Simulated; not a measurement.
**Run report: Ni, single-point calculation**

System: Ni (I4/mmm, 1 atom in the cell).
Method: DFT PBE, scalar-relativistic, plane waves, PAW, PAW set soft_1, spin-polarised.

The structure derives from an entry of the Crystallography Open Database. Figures and captions count atoms from 1; the log counts them from 0 in places.

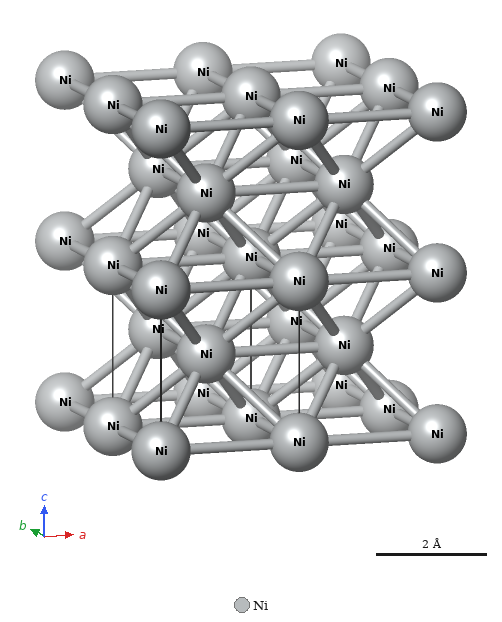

*The input geometry (ball-and-stick view of the cell 2 times as large as that of the calculation, set on its symmetry axes, repeated 2 × 2 × 2, seen slightly off an axis).*

## Results in brief

| quantity | value |
| --- | --- |
| outcome | converged |
| space group (tolerance 0.01 Å) | I4/mmm (139) |
| electrons treated | 18 |
| free energy | −5839.6541 eV |
| Fermi energy | 18.241 eV |
| gap on the k-point mesh | none (metallic) |
| net moment of the cell | 0.58 μB |
| integrated absolute moment | 0.65 μB |
| pressure | 5.38 GPa |
| largest force (length of the vector) | under 0.001 eV/Å |
| hardware | 1 thread of Arm Neoverse N1, 98 GiB of memory available, shared host |
| wall time | 65 s |
| peak memory | 0.53 GiB |

## Notes

The electronic state found may not be the lowest one.

## The input
```yaml
crystal:
  lattice:
    - [0.0, 1.8910712758, 1.4952656599]
    - [1.8910712758, 0.0, 1.4952656599]
    - [1.8910712758, 1.8910712758, 0.0]
  atoms:
    - { symbol: Ni, position: [0.0, 0.0, 0.0], spin: 0.75 }
basis:
  ecutwfc: 520.0
kpoints:
  mp_grid: { grid: [22, 22, 22] }
hamiltonian:
  xc: pbe
  pseudopotentials: { kind: paw, paw: { folder: soft_1 } }
scf:
  occupations: { method: gaussian, width: 0.15 }
output:
  forces: true
  stress: true
  eigenvalues: true
  populations: true
  write_density: true
  write_potential: true
  elf: true
  volumetric_format: npy
magnetization:
  spin_polarized: true
```

Launched with:
```bash
dft run input.yaml --threads 1 --pin off --max-ram 2048MiB --backend cpu --events-out ev --progress --plain --runs-dir out
```

## What the program printed
```
Engine: dft, aarch64-unknown-linux-gnu
Pseudopotentials: kind: paw
Pseudopotential: Ni, paw, valence charge 18, recommended cutoff 420 eV (normal), [file]
Functional definition: PBE
  parameter kappa = 0.804
  parameter beta = 0.06672455060314922
  exchange = pbe_x(kappa = kappa, mu = beta*pi^2/3)
  correlation = pbe_c(beta = beta)
Crystal: 1 atoms, lattice volume = 10.695 Å³
Basis set: ecut = 520 eV, 289 PW (Γ), exchange–correlation on 36×36×40 points (8 copies of the dense FFT grid, shifted against one another)
Bands: 14, of which v1, the nominal top of the filled ones, is band 9 counted from 1 (8 counted from 0)
Symmetry: 16 space group operations
Space group: I4/mmm (ITA 139), of the structure as read, at distance tolerance 2.2e-5 Å
Magnetic group: BNS 139.531 (UNI 1191), of the structure as read, at distance tolerance 2.2e-5 Å
k-points: 834 of 10648
Non-local potential: Ni, projectors of the file, l = 0: 3, l = 1: 2, l = 2: 3, l = 3: 1
PAW form: soft (Blöchl's): semilocal exchange-correlation on the pseudo side does not see the compensation charge
PAW one-centre angular grid: Ni, 590 points (default); XC on 64 Gauss nodes
Initial density: superposition of atomic densities (chi_scale 0.1, normalization cell)
Starting moments: Σ|m| = 0.75 μB on 1 of 1 site
Initial wavefunctions: pseudopotential atomic-orbital guess
Functional: x = pbe(κ = 0.804, μ = 0.2195149727645171), c = pbe(β = 0.06672455060314922)
SCF iter   1: F=—  HF=-5838.938024 eV  |F-HF|=—  |Δ(HF+E_count)|=         —  Δρ=7.28e-2 (↑2.96e-2 ↓7.28e-2)  dr2=6.35e-1  dr2_m=4.68e-2  M=0.750 μB ∫|m|=0.791 μB  β_m=0.30  ethr=3.10e-3  ⟨swp⟩=4.4  Hψ=108103  notcnv=0
Mixer restart at iter 1: flushing history
preconditioner: auto → none  [metal: Δε(μ)=0.002 eV  Ē_g=16.267 eV  σ=0.150 eV  W_gap=0.01  n_scr=0 (ndim 8)  ℏωp=35.9 eV  f_vac=0.000  D(μ)=2.06/eV (n_scr^D=42)]
SCF iter   2: F=—  HF=-5838.850491 eV  |F-HF|=—  |Δ(HF+E_count)|=   8.75e-2  Δρ=3.45e-2 (↑3.45e-2 ↓2.23e-2)  dr2=1.53e-1  dr2_m=6.78e-3  M=0.686 μB ∫|m|=0.735 μB  β_m=0.26  ethr=3.10e-3  ⟨swp⟩=3.1  Hψ=48722  notcnv=0  defer=892
SCF iter   3: F=—  HF=-5839.060918 eV  |F-HF|=—  |Δ(HF+E_count)|=   2.10e-1  Δρ=1.37e-2 (↑1.37e-2 ↓8.20e-3)  dr2=1.20e-2  dr2_m=4.70e-3  M=0.683 μB ∫|m|=0.735 μB  β_m=0.52  ethr=8.48e-4  ⟨swp⟩=2.6  Hψ=39797  notcnv=0  defer=891
SCF iter   4: F=—  HF=-5839.541092 eV  |F-HF|=—  |Δ(HF+E_count)|=   4.80e-1  Δρ=1.93e-2 (↑1.01e-2 ↓1.93e-2)  dr2=5.19e-2  dr2_m=3.17e-3  M=0.627 μB ∫|m|=0.692 μB  β_m=0.36  ethr=6.68e-5  ⟨swp⟩=2.2  Hψ=48813  notcnv=0  defer=798
SCF iter   5: F=—  HF=-5839.617837 eV  |F-HF|=—  |Δ(HF+E_count)|=   7.67e-2  Δρ=3.33e-3 (↑1.35e-3 ↓3.33e-3)  dr2=5.24e-4  dr2_m=3.58e-4  M=0.613 μB ∫|m|=0.680 μB  β_m=0.76  ethr=6.68e-5  ⟨swp⟩=2.8  Hψ=51651  notcnv=0  defer=788
SCF iter   6: F=—  HF=-5839.653559 eV  |F-HF|=—  |Δ(HF+E_count)|=   3.57e-2  Δρ=2.87e-3 (↑1.31e-3 ↓2.87e-3)  dr2=1.90e-4  dr2_m=4.18e-4  M=0.585 μB ∫|m|=0.657 μB  β_m=0.88  ethr=2.91e-6  ⟨swp⟩=2.2  Hψ=50092  notcnv=0  defer=885
SCF iter   7: F=—  HF=-5839.654098 eV  |F-HF|=—  |Δ(HF+E_count)|=   5.39e-4  Δρ=1.90e-3 (↑1.90e-3 ↓6.81e-4)  dr2=1.19e-4  dr2_m=1.45e-4  M=0.577 μB ∫|m|=0.648 μB  β_m=0.74  ethr=1.06e-6  ⟨swp⟩=1.8  Hψ=31293  notcnv=0  defer=922
SCF iter   8: F=—  HF=-5839.654068 eV  |F-HF|=—  |Δ(HF+E_count)|=   2.94e-5  Δρ=2.05e-4 (↑2.05e-4 ↓7.73e-5)  dr2=1.49e-6  dr2_m=1.61e-6  M=0.579 μB ∫|m|=0.650 μB  β_m=0.87  ethr=6.58e-7  ⟨swp⟩=1.8  Hψ=27861  notcnv=0  defer=927
SCF iter   9: F=—  HF=-5839.654068 eV  |F-HF|=—  |Δ(HF+E_count)|=   5.29e-7  Δρ=4.11e-5 (↑1.92e-5 ↓4.11e-5)  dr2=4.57e-8  dr2_m=7.72e-8  M=0.579 μB ∫|m|=0.651 μB  β_m=0.93  ethr=8.27e-9  ⟨swp⟩=2.4  Hψ=36028  notcnv=0  defer=929
SCF iter  10: F=—  HF=-5839.654068 eV  |F-HF|=—  |Δ(HF+E_count)|=   4.67e-8  Δρ=9.24e-6 (↑3.52e-6 ↓9.24e-6)  dr2=1.26e-9  dr2_m=3.90e-9  M=0.579 μB ∫|m|=0.651 μB  β_m=0.97  ethr=2.54e-10  ⟨swp⟩=2.3  Hψ=35992  notcnv=0  defer=928
SCF iter  11: F=-5839.654068 eV  HF=-5839.654068 eV  |F-HF|=3.17e-10  |Δ(HF+E_count)|=   1.70e-9  Δρ=2.93e-6 (↑4.84e-7 ↓2.93e-6)  dr2=3.72e-10  dr2_m=2.43e-10  M=0.579 μB ∫|m|=0.651 μB  ethr=6.98e-12  ⟨swp⟩=7.7  Hψ=135490  notcnv=0
SCF 1 converged in 11 iterations: F = -5839.654068 eV  dr2 = 3.72e-10
  greatest PAW one-centre occupation: 1.001 electrons in one spin orbital (limit 2), on the Ni atom at site 0 (counted from 0), in its partial waves of l = 1
```

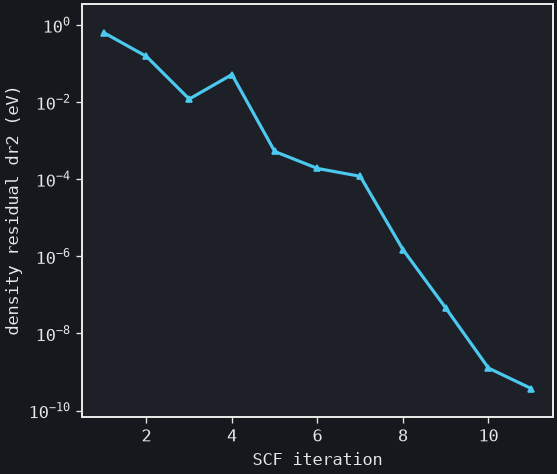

*Convergence of the self-consistent field: density residual dr2 against the SCF iteration.*

The residual comes down, with one marked jump up, by a factor of about 4, at step 4.

```
SCF converged after 11 iterations
Magnetization: 0.5788 μB (9.2894 up, 8.7106 down)
Absolute magnetization: 0.6514 μB (∫|ρ↑−ρ↓|, with the PAW one-centre terms)
Spin contamination: 0.0058 ħ² per cell (⟨S²⟩ above its minimum at these occupations)
Per-site moments (μB) at R_I (Å): [(0.6118977086226582, 0.994456139886668)]
Free energy (F): -5839.654068 eV
Harris-Foulkes:  -5839.654068 eV  (|F-HF|=3.17e-10)
Internal energy: -5839.634941 eV  (E = F + TS)
E sigma→0 (E₀):  -5839.644504 eV
Entropy (-TS):   -0.019127 eV (-19.127 meV/atom)
Fermi energy:    18.240543 eV
--- Per-component energies (eV) ---
  E_band       = -281.311278
  E_kinetic    = 339.559633
  E_local      = -2710.570070  (includes V_loc(G=0)·N_el)
  E_nonlocal   = -116.401975
  E_hartree    = 1476.059708
  E_xc         = -112.928671
  E_vxc        = -145.715770  (∫ρ·V_xc dr)
  E_paw        = -1657.407045  (= ΣΔE_a)
  E_vpaw       = -600.301565  (= ΣTr[D̂ρ^β])
  E_aug_tail   = 0.000448  (compensation charges beyond the density's cutoff)
  E_ewald      = -3057.946968
  E_smearing   = -0.019127  (= −TS)
  E_closure    = 0.000000  (closes the sum)
  Σ components = -5839.654068   (vs F -5839.654068, Δ=0.00e0)
--- Forces (eV/Å), atoms counted from 1 ---
  atom   1  Ni     0.00000000     0.00000000    -0.00000000
  max |Σ_I F_I| component: 2.47e-32 eV/Å
--- Stress (GPa, compression-positive) ---
        2.632284       0.000000       0.000000
        0.000000       2.632284       0.000000
        0.000000       0.000000      10.879372
  P = ⅓ Tr σ = 5.3813 GPa (53.813 kbar)
--- Band table (eV; the first three rows and the last of 1668) ---
  k-point 0 ↑: bands = ["-85.2700", "-45.5390", "-45.5390", "-45.4850", "9.0946", "15.6916", "15.6916", "16.2373", "16.8559", "17.5018", "43.1475", "45.2166", "45.2166", "48.6448"]
  k-point 1 ↑: bands = ["-85.2692", "-45.5418", "-45.5405", "-45.4872", "9.1789", "15.6918", "15.7061", "16.2428", "16.8461", "17.4910", "42.7858", "44.6116", "45.0609", "47.7765"]
  k-point 2 ↑: bands = ["-85.2669", "-45.5509", "-45.5448", "-45.4925", "9.4294", "15.6889", "15.7325", "16.2758", "16.8207", "17.4624", "41.3454", "43.8084", "44.6702", "46.9703"]
  k-point 833 ↓: bands = ["-84.4361", "-44.9615", "-44.9460", "-44.9460", "14.0928", "14.3389", "18.5384", "18.7698", "18.7698", "25.2201", "29.5764", "29.5764", "32.2659", "35.2699"]
--- Löwdin populations: 1 site ---
  site symbol       q [e]    m [muB]
     0     Ni     17.7727     0.6045
  spilling = 0.012630 (of n_electrons = 18.000000)
```

## File populations.tsv
```
# site	symbol	l	j	q_up	q_dn
# orbitals = lowdin
# n_electrons = 18.000000
# spilling = 0.012630
0	Ni	0_3S	-	0.997320	0.997378
0	Ni	0_4S	-	0.459653	0.468811
0	Ni	1_3P	-	2.997971	2.997891
0	Ni	2_3D	-	4.733618	4.120010
```

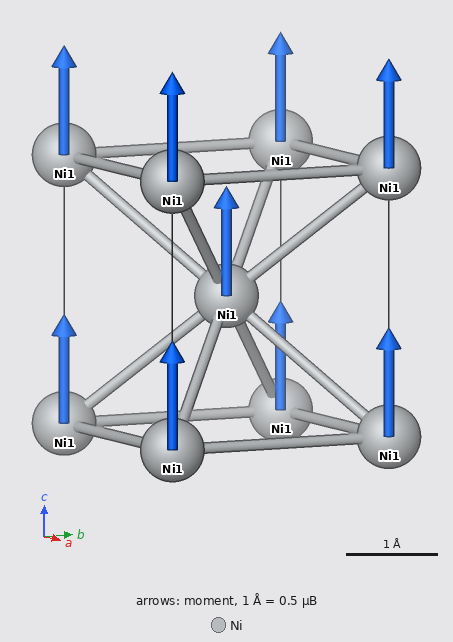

*Magnetic moments of the sites as blue arrows (ball-and-stick view of the cell 2 times as large as that of the calculation, set on its symmetry axes, seen at an oblique angle; atoms are numbered from 1 in the order of the input); small moments hardly show. The run is collinear, so the axis drawn is arbitrary.*

Site moments: Ni1 (0.61 μB). They are counted near the atoms and needn't add up to the moment of the cell.

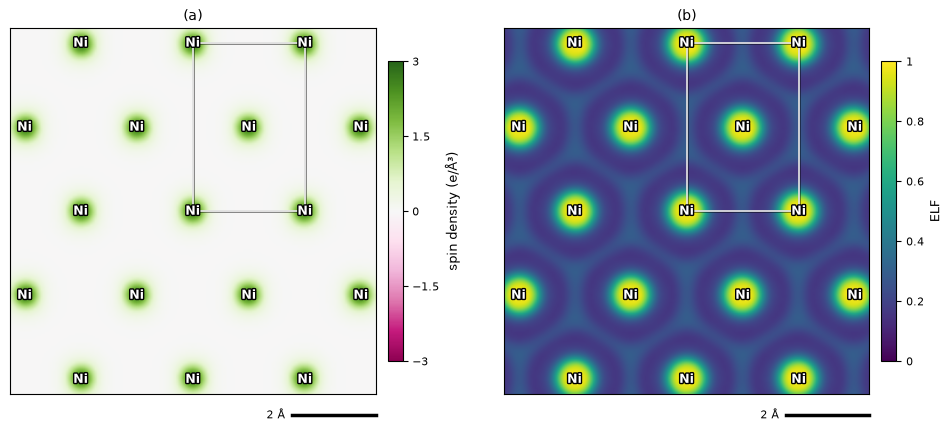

*(a) magnetisation density (up minus down); (b) electron localisation function on the (101) plane of the conventional cell.*

The section cuts through Ni sites. Ni–Ni (2.41 Å): the ELF is about 0.25 at the midpoint (no shared electron pair). Ni–Ni (2.67 Å): the ELF is about 0.25 at the midpoint; no shared electron pair. The strong features right at Ni lie inside the PAW spheres (semicore, d or f shells) and say nothing about bonding. The cell of the calculation (1 atoms) carries 0.6 μB net. In a PAW calculation such maps are meaningful between the atoms, not at the nuclei.

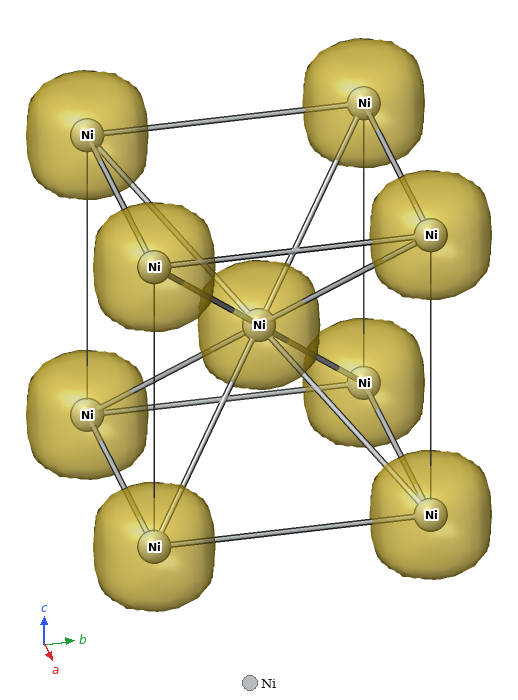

*Isosurface of the magnetisation density (up minus down) at +0.15 e/Å³ (yellow), seen at an oblique angle. Sticks mark near contacts. The outline is the cell set on symmetry axes.*

The cell of the calculation (1 atoms) carries 0.6 μB net.
